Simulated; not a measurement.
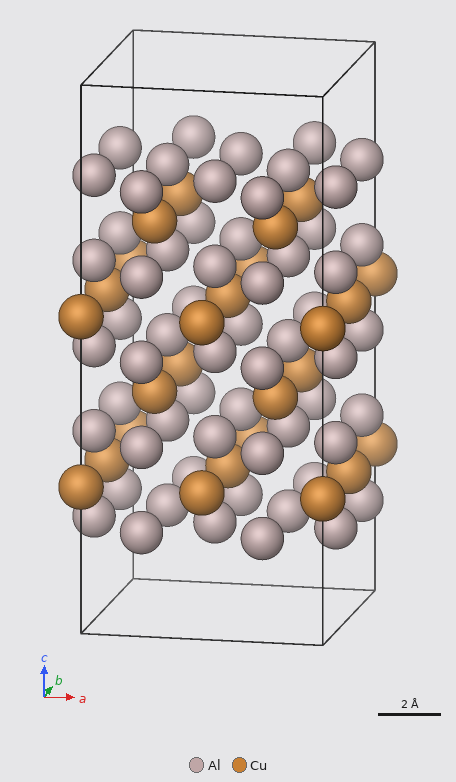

Figure 1. The input geometry (spheres-only view of the 2 × 2 repeat of the cell, with the vacuum cut short, seen slightly off an axis). An atom can appear more than once, as a periodic image.

# Al5Cu2: geometry relaxation (part 1 of 2)

- system: Al5Cu2 (slab, 14 atoms in the cell)
- method: DFT r2SCAN, scalar-relativistic, plane waves, PAW, no spin polarisation

The structure derives from a Materials Project entry. It belongs to a series of runs on one base structure; here: (0 0 1) slab, atoms relaxed.

Input
```yaml
crystal:
  lattice:
    - [4.0547150338, 0.0, 0.0]
    - [0.0, 4.0547150338, 0.0]
    - [0.0, 0.0, 26.4679500544]
  atoms:
    - { symbol: Al, position: [0.5, 0.0, 0.2833615745] }
    - { symbol: Al, position: [0.0, 0.5, 0.2833615745] }
    - { symbol: Cu, position: [0.0, 0.0, 0.3375211808] }
    - { symbol: Al, position: [0.0, 0.5, 0.3916807872] }
    - { symbol: Al, position: [0.5, 0.0, 0.3916807872] }
    - { symbol: Cu, position: [0.5, 0.5, 0.4458403936] }
    - { symbol: Al, position: [0.5, 0.0, 0.5] }
    - { symbol: Al, position: [0.0, 0.5, 0.5] }
    - { symbol: Cu, position: [0.0, 0.0, 0.5541596064] }
    - { symbol: Al, position: [0.0, 0.5, 0.6083192128] }
    - { symbol: Al, position: [0.5, 0.0, 0.6083192128] }
    - { symbol: Cu, position: [0.5, 0.5, 0.6624788192] }
    - { symbol: Al, position: [0.5, 0.0, 0.7166384255] }
    - { symbol: Al, position: [0.0, 0.5, 0.7166384255] }
basis:
  ecutwfc: 500
kpoints:
  mp_grid: { grid: [9, 9, 1] }
hamiltonian:
  xc: r2scan
scf:
  occupations: { method: gaussian, width: 0.1 }
output:
  forces: true
  eigenvalues: true
  write_density: true
  write_potential: true
  elf: true
  volumetric_format: npy
relax:
  adjacent_minimum: "off"
  f_tol: 0.02
  max_steps: 60
efield:
  axis: 3
  dipole_correction: true
  ramp_width: 0.04
```

Launched with:
```bash
dft run input.yaml --threads 2 --pin off --max-ram 5120MiB --backend cpu --events-out ev --progress --plain --runs-dir out
```

The program's output
```
Engine: dft, x86_64-unknown-linux-gnu
Pseudopotentials: kind: paw
Pseudopotential: Al, paw, valence charge 3, recommended cutoff 500 eV (meta_gga), Al.paw
Pseudopotential: Cu, paw, valence charge 19, recommended cutoff 500 eV (meta_gga), Cu.paw
Functional definition: r2SCAN
  parameter k0 = 0.174
  parameter k1 = 0.065
  parameter a1 = 4.9479
  exchange = r2scan_x(k0 = k0, k1 = k1, a1 = a1)
  correlation = r2scan_c
Crystal: 14 atoms, lattice volume = 435.152 Å³
Basis set: ecut = 500 eV, 11169 PW (Γ), exchange–correlation on 120×120×800 points (64 copies of the dense FFT grid, shifted against one another)
Bands: 67, of which v1, the nominal top of the filled ones, is band 53 counted from 1 (52 counted from 0)
Symmetry: 8 space group operations
k-points: 15 of 81
Non-local potential: Al, projectors of the file, l = 0: 2, l = 1: 2, l = 2: 1
Non-local potential: Cu, projectors of the file, l = 0: 3, l = 1: 2, l = 2: 3, l = 3: 1
PAW form: soft (Blöchl's): semilocal exchange-correlation on the pseudo side does not see the compensation charge
PAW frozen core: Al, regenerated for the run's functional (the file was generated under x = pbe(κ = 0.804, μ = 0.2195149727645171), c = pbe(β = 0.06672455060314922))
PAW frozen core: Cu, regenerated for the run's functional (the file was generated under x = pbe(κ = 0.804, μ = 0.2195149727645171), c = pbe(β = 0.06672455060314922))
PAW one-centre angular grid: Al, 302 points (default); XC on 160 Gauss nodes
PAW one-centre angular grid: Cu, 590 points (default); XC on 160 Gauss nodes
Initial density: superposition of atomic densities (neutral atoms: chi_scale 0, normalization atom), corrected by the library's trained network
Initial wavefunctions: pseudopotential atomic-orbital guess
Functional: x = r2scan, c = r2scan; τ floored in thin density (d = 2e-4 eV/Å³)
SCF iter   1: F=—  HF=-31928.603763 eV  |F-HF|=—  |Δ(HF+E_count)|=         —  Δρ=1.64e-2  dr2=1.95e0  dr2_τ=4.72e-2  ethr=1.77e-3  p=0.000 e·Å  D=1.11e-13 V/Å  ΔV_dip=-0.00 eV  dr2_dipole=4.41e-8  V_vac-E_F(+/−)=4.46/4.46 eV  ⟨swp⟩=9.9  Hψ=4974  notcnv=0  defer=17
efield: sawtooth ramp at fractional position 0.9800 (placed from the atoms, in the widest stretch of the axis that holds none; the zero of the levels goes with the place), width 0.0400; the density the first Hamiltonian is built on has a dipole p = 0.000 e·Å; the dipole correction subtracts the counter field D = 1.11e-13 V/Å, which shifts the + side's vacuum level by -0.00 eV against the − side's; the planar-averaged density in the ramp window peaks in size at 1.8e-5 e/Å³
preconditioner: auto → LDOS  [metal: Δε(μ)=0.050 eV  Ē_g=7.313 eV  σ=0.100 eV  W_gap=0.28  n_scr=70 (ndim 8)  ℏωp=15.3 eV  f_vac=0.419  D(μ)=7.25/eV (n_scr^D=42)  β→1.0]
SCF iter   2: F=—  HF=-31929.171866 eV  |F-HF|=—  |Δ(HF+E_count)|=   5.68e-1  Δρ=3.64e-2  dr2=3.47e0  dr2_τ=1.47e-2  ethr=1.77e-3  p=0.000 e·Å  D=3.15e-5 V/Å  ΔV_dip=-0.00 eV  dr2_dipole=8.12e-5  V_vac-E_F(+/−)=4.36/4.36 eV  ⟨swp⟩=2.8  Hψ=2011  notcnv=0  defer=124
SCF iter   3: F=—  HF=-31928.715228 eV  |F-HF|=—  |Δ(HF+E_count)|=   4.57e-1  Δρ=1.80e-2  dr2=9.69e-1  dr2_τ=1.79e-2  ethr=1.77e-3  p=0.000 e·Å  D=1.56e-5 V/Å  ΔV_dip=-0.00 eV  dr2_dipole=2.30e-5  V_vac-E_F(+/−)=4.37/4.38 eV  ⟨swp⟩=2.0  Hψ=1488  notcnv=0  defer=126
SCF iter   4: F=—  HF=-31928.597761 eV  |F-HF|=—  |Δ(HF+E_count)|=   1.17e-1  Δρ=8.16e-3  dr2=1.88e-1  dr2_τ=7.92e-4  ethr=9.14e-4  p=0.000 e·Å  D=4.80e-5 V/Å  ΔV_dip=-0.00 eV  dr2_dipole=4.56e-5  V_vac-E_F(+/−)=4.28/4.28 eV  ⟨swp⟩=2.0  Hψ=1418  notcnv=0  defer=126
SCF iter   5: F=—  HF=-31928.569569 eV  |F-HF|=—  |Δ(HF+E_count)|=   2.82e-2  Δρ=3.28e-3  dr2=3.45e-2  dr2_τ=1.26e-4  ethr=1.78e-4  p=0.000 e·Å  D=2.94e-5 V/Å  ΔV_dip=-0.00 eV  dr2_dipole=9.97e-6  V_vac-E_F(+/−)=4.28/4.28 eV  ⟨swp⟩=2.0  Hψ=1709  notcnv=0  defer=120
SCF iter   6: F=—  HF=-31928.566069 eV  |F-HF|=—  |Δ(HF+E_count)|=   3.50e-3  Δρ=5.52e-4  dr2=3.40e-3  dr2_τ=8.62e-6  ethr=3.25e-5  p=-0.000 e·Å  D=-2.25e-6 V/Å  ΔV_dip=0.00 eV  dr2_dipole=1.25e-7  V_vac-E_F(+/−)=4.30/4.29 eV  ⟨swp⟩=2.0  Hψ=1372  notcnv=0  defer=120
SCF iter   7: F=—  HF=-31928.565767 eV  |F-HF|=—  |Δ(HF+E_count)|=   3.03e-4  Δρ=4.59e-4  dr2=5.96e-4  dr2_τ=2.51e-6  ethr=3.20e-6  p=0.000 e·Å  D=1.19e-5 V/Å  ΔV_dip=-0.00 eV  dr2_dipole=2.51e-6  V_vac-E_F(+/−)=4.28/4.28 eV  ⟨swp⟩=2.5  Hψ=1651  notcnv=0  defer=120
SCF iter   8: F=—  HF=-31928.565665 eV  |F-HF|=—  |Δ(HF+E_count)|=   1.02e-4  Δρ=1.19e-4  dr2=7.05e-5  dr2_τ=4.13e-7  ethr=5.62e-7  p=0.000 e·Å  D=1.88e-6 V/Å  ΔV_dip=-0.00 eV  dr2_dipole=3.28e-7  V_vac-E_F(+/−)=4.28/4.28 eV  ⟨swp⟩=2.0  Hψ=1232  notcnv=0  defer=120
SCF iter   9: F=—  HF=-31928.565679 eV  |F-HF|=—  |Δ(HF+E_count)|=   1.42e-5  Δρ=7.02e-5  dr2=2.73e-5  dr2_τ=1.05e-7  ethr=6.65e-8  p=-0.000 e·Å  D=-3.83e-6 V/Å  ΔV_dip=0.00 eV  dr2_dipole=2.58e-7  V_vac-E_F(+/−)=4.28/4.28 eV  ⟨swp⟩=2.1  Hψ=1495  notcnv=0  defer=120
SCF iter  10: F=-31928.565672 eV  HF=-31928.565679 eV  |F-HF|=6.90e-6  |Δ(HF+E_count)|=   3.44e-7  Δρ=4.46e-5  dr2=6.50e-6  dr2_τ=3.10e-8  ethr=9.43e-9  p=0.000 e·Å  D=4.29e-7 V/Å  ΔV_dip=-0.00 eV  dr2_dipole=1.64e-7  V_vac-E_F(+/−)=4.28/4.28 eV  ⟨swp⟩=22.4  Hψ=10278  notcnv=0
SCF 1 converged in 10 iterations: F = -31928.565672 eV  dr2 = 6.50e-6
  greatest PAW one-centre occupation: 1.000 electrons in one spin orbital (limit 2), on the Cu atom at site 2 (counted from 0), in its partial waves of l = 0
relax step   1: F+E_penalty+E_count = -31928.56567203 eV  Δ(F+E_penalty+E_count) = +0.000e0 eV  max|allowed force component| = 3.172e-1 eV/Å  Δτ_max = 0.0000 Å  (10 SCF iters, dr2 threshold 1.00e-5 eV, accepted)
Initial density: handed on by an earlier stage of this run
Initial wavefunctions: those handed on with the density
iter 1 solved again at ethr=6.16e-6 eV; its pass at ethr=3.10e-3 eV (dr2=6.53e-3 eV) is discarded
SCF iter   1: F=—  HF=-31928.552639 eV  |F-HF|=—  |Δ(HF+E_count)|=         —  Δρ=1.44e-3  dr2=6.62e-3  dr2_τ=3.94e-2  ethr=6.16e-6  p=0.000 e·Å  D=4.29e-7 V/Å  ΔV_dip=-0.00 eV  dr2_dipole=2.07e-7  V_vac-E_F(+/−)=4.28/4.28 eV  ⟨swp⟩=2.0  Hψ=3099  notcnv=0  defer=120
efield: sawtooth ramp at fractional position 0.9800 (handed on by an earlier solve), width 0.0400; the density the first Hamiltonian is built on has a dipole p = 0.000 e·Å; the dipole correction subtracts the counter field D = 4.29e-7 V/Å, which shifts the + side's vacuum level by -0.00 eV against the − side's; the planar-averaged density in the ramp window peaks in size at 5.2e-7 e/Å³
preconditioner: auto → LDOS  [metal: Δε(μ)=0.028 eV  Ē_g=7.087 eV  σ=0.100 eV  W_gap=0.15  n_scr=70 (ndim 8)  ℏωp=15.3 eV  f_vac=0.419  D(μ)=8.00/eV (n_scr^D=50)  β→1.0]
SCF iter   2: F=—  HF=-31928.585113 eV  |F-HF|=—  |Δ(HF+E_count)|=   3.25e-2  Δρ=1.90e-3  dr2=9.99e-3  dr2_τ=4.63e-5  ethr=6.16e-6  p=-0.000 e·Å  D=-1.73e-6 V/Å  ΔV_dip=0.00 eV  dr2_dipole=1.18e-6  V_vac-E_F(+/−)=4.27/4.27 eV  ⟨swp⟩=2.0  Hψ=1680  notcnv=0  defer=120
SCF iter   3: F=—  HF=-31928.583793 eV  |F-HF|=—  |Δ(HF+E_count)|=   1.32e-3  Δρ=9.01e-4  dr2=2.04e-3  dr2_τ=9.54e-6  ethr=6.16e-6  p=0.000 e·Å  D=4.12e-6 V/Å  ΔV_dip=-0.00 eV  dr2_dipole=8.64e-7  V_vac-E_F(+/−)=4.27/4.27 eV  ⟨swp⟩=2.0  Hψ=1664  notcnv=0  defer=120
SCF iter   4: F=—  HF=-31928.583302 eV  |F-HF|=—  |Δ(HF+E_count)|=   4.91e-4  Δρ=1.50e-4  dr2=1.60e-4  dr2_τ=2.53e-6  ethr=1.93e-6  p=-0.000 e·Å  D=-1.65e-6 V/Å  ΔV_dip=0.00 eV  dr2_dipole=1.49e-9  V_vac-E_F(+/−)=4.27/4.27 eV  ⟨swp⟩=2.0  Hψ=1249  notcnv=0  defer=120
SCF iter   5: F=—  HF=-31928.583327 eV  |F-HF|=—  |Δ(HF+E_count)|=   2.44e-5  Δρ=2.07e-4  dr2=1.33e-4  dr2_τ=5.04e-7  ethr=1.51e-7  p=-0.000 e·Å  D=-5.06e-7 V/Å  ΔV_dip=0.00 eV  dr2_dipole=7.69e-8  V_vac-E_F(+/−)=4.27/4.27 eV  ⟨swp⟩=2.3  Hψ=1635  notcnv=0  defer=120
SCF iter   6: F=—  HF=-31928.583308 eV  |F-HF|=—  |Δ(HF+E_count)|=   1.84e-5  Δρ=4.41e-5  dr2=1.59e-5  dr2_τ=8.12e-8  ethr=1.26e-7  p=-0.000 e·Å  D=-1.45e-6 V/Å  ΔV_dip=0.00 eV  dr2_dipole=6.66e-9  V_vac-E_F(+/−)=4.27/4.27 eV  ⟨swp⟩=2.3  Hψ=1430  notcnv=0  defer=120
SCF iter   7: F=-31928.583305 eV  HF=-31928.583308 eV  |F-HF|=3.39e-6  |Δ(HF+E_count)|=   3.62e-7  Δρ=2.30e-5  dr2=3.31e-6  dr2_τ=1.11e-8  ethr=5.93e-9  p=-0.000 e·Å  D=-2.22e-6 V/Å  ΔV_dip=0.00 eV  dr2_dipole=1.62e-8  V_vac-E_F(+/−)=4.27/4.27 eV  ⟨swp⟩=21.4  Hψ=10541  notcnv=0
SCF 2 converged in 7 iterations: F = -31928.583305 eV  dr2 = 3.31e-6
  Residual-converged pass: ⟨swp⟩=1.1  Hψ=1067  notcnv=0  max |occ|·‖R‖ = 7.0e-9 eV (tolerance 1.0e-8 eV)  dr2=3.31e-6  dr2_τ=1.11e-8  dr2_onsite=5.92e-7  max |Δocc| = 2.7e-13
  greatest PAW one-centre occupation: 1.000 electrons in one spin orbital (limit 2), on the Cu atom at site 11 (counted from 0), in its partial waves of l = 0
relax step   2: F+E_penalty+E_count = -31928.58330451 eV  Δ(F+E_penalty+E_count) = -1.763e-2 eV  max|allowed force component| = 2.252e-1 eV/Å  Δτ_max = 0.0160 Å  (7 SCF iters, dr2 threshold 6.29e-6 eV, accepted)
SCF iter   1: F=—  HF=-31928.511675 eV  |F-HF|=—  |Δ(HF+E_count)|=         —  Δρ=2.05e-3  dr2=7.83e-3  dr2_τ=1.06e-1  ethr=5.02e-5  p=-0.000 e·Å  D=-2.22e-6 V/Å  ΔV_dip=0.00 eV  dr2_dipole=3.95e-8  V_vac-E_F(+/−)=4.26/4.26 eV  ⟨swp⟩=2.3  Hψ=2064  notcnv=0  defer=120
efield: sawtooth ramp at fractional position 0.9800 (handed on by an earlier solve), width 0.0400; the density the first Hamiltonian is built on has a dipole p = -0.000 e·Å; the dipole correction subtracts the counter field D = -2.22e-6 V/Å, which shifts the + side's vacuum level by +0.00 eV against the − side's; the planar-averaged density in the ramp window peaks in size at 1.2e-6 e/Å³
preconditioner: auto → LDOS  [metal: Δε(μ)=0.026 eV  Ē_g=7.095 eV  σ=0.100 eV  W_gap=0.15  n_scr=70 (ndim 8)  ℏωp=15.3 eV  f_vac=0.420  D(μ)=8.28/eV (n_scr^D=50)  β→1.0]
SCF iter   2: F=—  HF=-31928.591799 eV  |F-HF|=—  |Δ(HF+E_count)|=   8.01e-2  Δρ=1.13e-3  dr2=3.51e-3  dr2_τ=1.76e-5  ethr=7.38e-6  p=0.000 e·Å  D=7.25e-6 V/Å  ΔV_dip=-0.00 eV  dr2_dipole=7.57e-7  V_vac-E_F(+/−)=4.25/4.25 eV  ⟨swp⟩=2.8  Hψ=2053  notcnv=0  defer=120
SCF iter   3: F=—  HF=-31928.591728 eV  |F-HF|=—  |Δ(HF+E_count)|=   7.05e-5  Δρ=1.03e-3  dr2=2.72e-3  dr2_τ=1.48e-5  ethr=3.31e-6  p=-0.000 e·Å  D=-3.97e-7 V/Å  ΔV_dip=0.00 eV  dr2_dipole=1.16e-7  V_vac-E_F(+/−)=4.25/4.25 eV  ⟨swp⟩=2.3  Hψ=1687  notcnv=0  defer=120
SCF iter   4: F=—  HF=-31928.591116 eV  |F-HF|=—  |Δ(HF+E_count)|=   6.12e-4  Δρ=9.86e-5  dr2=7.37e-5  dr2_τ=4.08e-6  ethr=2.56e-6  p=0.000 e·Å  D=2.81e-7 V/Å  ΔV_dip=-0.00 eV  dr2_dipole=1.18e-9  V_vac-E_F(+/−)=4.25/4.25 eV  ⟨swp⟩=2.3  Hψ=1494  notcnv=0  defer=120
SCF iter   5: F=—  HF=-31928.591114 eV  |F-HF|=—  |Δ(HF+E_count)|=   2.89e-6  Δρ=6.73e-5  dr2=1.81e-5  dr2_τ=9.62e-8  ethr=6.95e-8  p=0.000 e·Å  D=1.12e-6 V/Å  ΔV_dip=-0.00 eV  dr2_dipole=7.71e-9  V_vac-E_F(+/−)=4.24/4.24 eV  ⟨swp⟩=2.7  Hψ=1818  notcnv=0  defer=120
SCF iter   6: F=—  HF=-31928.591120 eV  |F-HF|=—  |Δ(HF+E_count)|=   6.25e-6  Δρ=1.13e-4  dr2=3.48e-5  dr2_τ=1.39e-7  ethr=1.71e-8  p=0.000 e·Å  D=5.63e-7 V/Å  ΔV_dip=-0.00 eV  dr2_dipole=1.15e-9  V_vac-E_F(+/−)=4.24/4.24 eV  ⟨swp⟩=2.0  Hψ=1630  notcnv=0  defer=120
SCF iter   7: F=-31928.591114 eV  HF=-31928.591114 eV  |F-HF|=1.07e-7  |Δ(HF+E_count)|=   5.90e-6  Δρ=1.14e-5  dr2=9.35e-7  dr2_τ=6.94e-9  ethr=2.99e-9  p=0.000 e·Å  D=1.14e-6 V/Å  ΔV_dip=-0.00 eV  dr2_dipole=5.12e-11  V_vac-E_F(+/−)=4.24/4.24 eV  ⟨swp⟩=20.2  Hψ=10146  notcnv=0
SCF 3 converged in 7 iterations: F = -31928.591114 eV  dr2 = 9.35e-7
relax step   3: F+E_penalty+E_count = -31928.59111381 eV  Δ(F+E_penalty+E_count) = -7.809e-3 eV  max|allowed force component| = 2.297e-2 eV/Å  Δτ_max = 0.0277 Å  (7 SCF iters, dr2 threshold 3.17e-6 eV, accepted)
SCF iter   1: F=—  HF=-31928.591323 eV  |F-HF|=—  |Δ(HF+E_count)|=         —  Δρ=2.07e-4  dr2=1.58e-3  dr2_τ=2.45e-4  ethr=8.25e-6  p=0.000 e·Å  D=1.14e-6 V/Å  ΔV_dip=-0.00 eV  dr2_dipole=2.73e-9  V_vac-E_F(+/−)=4.24/4.24 eV  ⟨swp⟩=2.0  Hψ=1930  notcnv=0  defer=117
efield: sawtooth ramp at fractional position 0.9800 (handed on by an earlier solve), width 0.0400; the density the first Hamiltonian is built on has a dipole p = 0.000 e·Å; the dipole correction subtracts the counter field D = 1.14e-6 V/Å, which shifts the + side's vacuum level by -0.00 eV against the − side's; the planar-averaged density in the ramp window peaks in size at 1.1e-6 e/Å³
preconditioner: auto → LDOS  [metal: Δε(μ)=0.021 eV  Ē_g=7.100 eV  σ=0.100 eV  W_gap=0.12  n_scr=70 (ndim 8)  ℏωp=15.3 eV  f_vac=0.420  D(μ)=8.32/eV (n_scr^D=50)  β→1.0]
SCF iter   2: F=—  HF=-31928.591567 eV  |F-HF|=—  |Δ(HF+E_count)|=   2.44e-4  Δρ=3.61e-4  dr2=6.54e-4  dr2_τ=2.11e-6  ethr=1.49e-6  p=0.000 e·Å  D=3.81e-7 V/Å  ΔV_dip=-0.00 eV  dr2_dipole=4.97e-9  V_vac-E_F(+/−)=4.24/4.24 eV  ⟨swp⟩=2.4  Hψ=1694  notcnv=0  defer=118
SCF iter   3: F=—  HF=-31928.591537 eV  |F-HF|=—  |Δ(HF+E_count)|=   3.00e-5  Δρ=2.34e-4  dr2=2.35e-4  dr2_τ=6.22e-7  ethr=6.17e-7  p=0.000 e·Å  D=2.01e-7 V/Å  ΔV_dip=-0.00 eV  dr2_dipole=5.74e-9  V_vac-E_F(+/−)=4.24/4.24 eV  ⟨swp⟩=2.1  Hψ=1411  notcnv=0  defer=118
SCF iter   4: F=—  HF=-31928.591515 eV  |F-HF|=—  |Δ(HF+E_count)|=   2.13e-5  Δρ=6.48e-5  dr2=3.19e-5  dr2_τ=1.22e-7  ethr=2.22e-7  p=-0.000 e·Å  D=-2.44e-7 V/Å  ΔV_dip=0.00 eV  dr2_dipole=1.01e-9  V_vac-E_F(+/−)=4.24/4.24 eV  ⟨swp⟩=2.1  Hψ=1331  notcnv=0  defer=118
SCF iter   5: F=—  HF=-31928.591395 eV  |F-HF|=—  |Δ(HF+E_count)|=   1.20e-4  Δρ=2.51e-5  dr2=2.09e-6  dr2_τ=1.06e-8  ethr=3.01e-8  p=-0.000 e·Å  D=-1.27e-7 V/Å  ΔV_dip=0.00 eV  dr2_dipole=4.46e-11  V_vac-E_F(+/−)=4.24/4.24 eV  ⟨swp⟩=2.1  Hψ=1408  notcnv=0  defer=118
SCF iter   6: F=—  HF=-31928.591395 eV  |F-HF|=—  |Δ(HF+E_count)|=   2.61e-7  Δρ=5.02e-6  dr2=1.22e-7  dr2_τ=1.68e-9  ethr=1.97e-9  p=-0.000 e·Å  D=-7.01e-8 V/Å  ΔV_dip=0.00 eV  dr2_dipole=4.94e-10  V_vac-E_F(+/−)=4.24/4.24 eV  ⟨swp⟩=2.0  Hψ=1296  notcnv=0  defer=118
SCF iter   7: F=-31928.591395 eV  HF=-31928.591395 eV  |F-HF|=2.96e-8  |Δ(HF+E_count)|=   1.20e-7  Δρ=3.62e-6  dr2=3.79e-8  dr2_τ=1.84e-10  ethr=9.43e-11  p=0.000 e·Å  D=1.08e-7 V/Å  ΔV_dip=-0.00 eV  dr2_dipole=2.18e-14  V_vac-E_F(+/−)=4.24/4.24 eV  ⟨swp⟩=17.5  Hψ=8274  notcnv=0
SCF 4 converged in 7 iterations: F = -31928.591395 eV  dr2 = 3.79e-8
relax step   4: F+E_penalty+E_count = -31928.59139506 eV  Δ(F+E_penalty+E_count) = -2.813e-4 eV  max|allowed force component| = 4.506e-3 eV/Å  Δτ_max = 0.0052 Å  (7 SCF iters, accepted)
iter 1 solved again at ethr=3.58e-11 eV; its pass at ethr=3.10e-3 eV (dr2=3.79e-8 eV) is discarded
SCF iter   1: F=—  HF=-31928.591395 eV  |F-HF|=—  |Δ(HF+E_count)|=         —  Δρ=3.62e-6  dr2=3.79e-8  dr2_τ=1.84e-10  ethr=3.58e-11  p=0.000 e·Å  D=1.08e-7 V/Å  ΔV_dip=-0.00 eV  dr2_dipole=2.28e-14  V_vac-E_F(+/−)=4.24/4.24 eV  ⟨swp⟩=1.0  Hψ=2813  notcnv=0
efield: sawtooth ramp at fractional position 0.9800 (kept from the solve that this one continues, or follows in the run), width 0.0400; the density the first Hamiltonian is built on has a dipole p = 0.000 e·Å; the dipole correction subtracts the counter field D = 1.08e-7 V/Å, which shifts the + side's vacuum level by -0.00 eV against the − side's; the planar-averaged density in the ramp window peaks in size at 1.1e-6 e/Å³
preconditioner: auto → LDOS  [metal: Δε(μ)=0.024 eV  Ē_g=7.098 eV  σ=0.100 eV  W_gap=0.13  n_scr=70 (ndim 8)  ℏωp=15.3 eV  f_vac=0.420  D(μ)=8.32/eV (n_scr^D=50)  β→1.0]
SCF iter   2: F=—  HF=-31928.591395 eV  |F-HF|=—  |Δ(HF+E_count)|=   6.45e-8  Δρ=1.09e-5  dr2=3.20e-7  dr2_τ=1.35e-9  ethr=3.58e-11  p=0.000 e·Å  D=2.47e-7 V/Å  ΔV_dip=-0.00 eV  dr2_dipole=3.36e-10  V_vac-E_F(+/−)=4.24/4.24 eV  ⟨swp⟩=12.4  Hψ=8025  notcnv=0  recentre
SCF iter   3: F=-31928.591395 eV  HF=-31928.591395 eV  |F-HF|=1.62e-9  |Δ(HF+E_count)|=   6.17e-8  Δρ=5.08e-7  dr2=1.80e-9  dr2_τ=7.57e-12  ethr=3.58e-11  p=0.000 e·Å  D=1.93e-7 V/Å  ΔV_dip=-0.00 eV  dr2_dipole=1.50e-12  V_vac-E_F(+/−)=4.24/4.24 eV  ⟨swp⟩=9.5  Hψ=7263  notcnv=0
SCF 5 converged in 3 iterations: F = -31928.591395 eV  dr2 = 1.80e-9
```

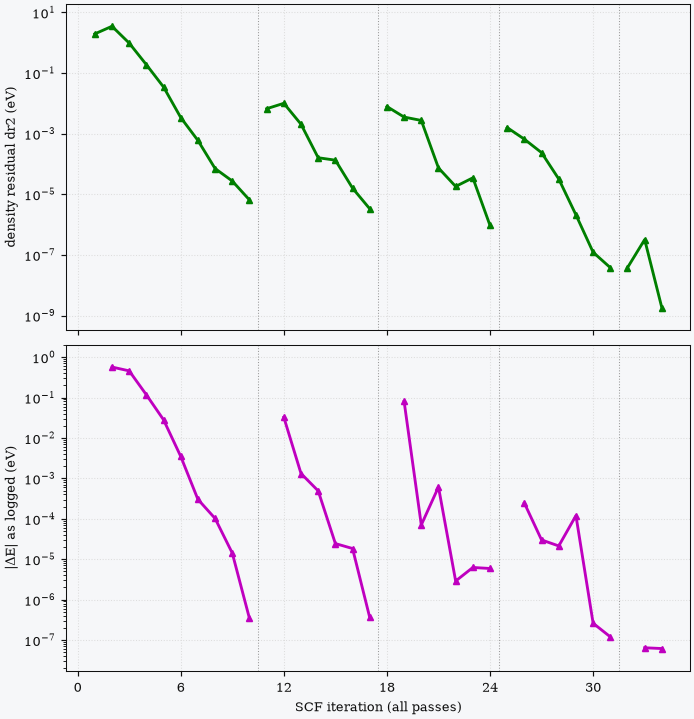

Figure 2. Convergence of the self-consistent field: density residual dr2 and size of the energy change against the SCF iteration. Dotted lines part the SCF passes that the log prints in full.

Timing: the r2SCAN relaxation behind this (14 atoms in its input) took 74 s (wall time) on 2 threads of AMD EPYC 9R45 (Zen 5), with a peak memory of 1.8 GiB. The host was shared, and the program was a development build.
